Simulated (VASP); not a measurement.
# Bands of In along high-symmetry lines

In in the tetragonal space group I4/mmm, a = 3.260 Å and c = 4.798 Å. The plot shows bands taken from a PBEsol calculation by VASP (11 × 11 × 11 k-points). Zero is the Fermi level.

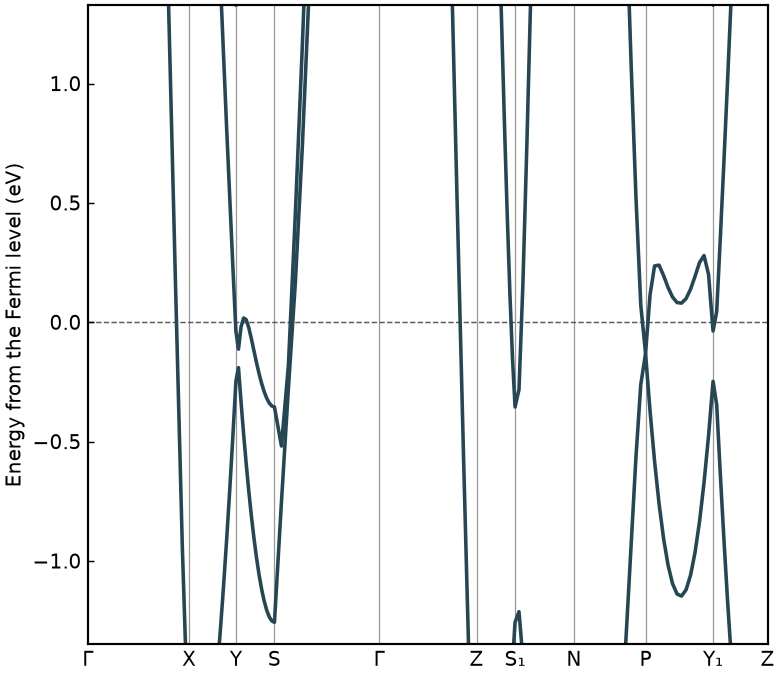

Two bands cross the Fermi level on these lines, so there is no gap. The lowest of them runs from −3.52 eV at N to 10.75 eV at Γ. Another, higher up, runs from −0.52 eV between S and Γ (about 7 % of the way from S) to 10.75 eV at Γ. No spin–orbit coupling is included, which for In changes the bands noticeably.

Cost of the run (VASP, SCF and bands, PBEsol, In, 1 atom, k-mesh 11×11×11, cutoff 400 eV): 11 s of wall time on 2 MPI ranks of Intel Xeon 6975P-C (Granite Rapids), shared host.
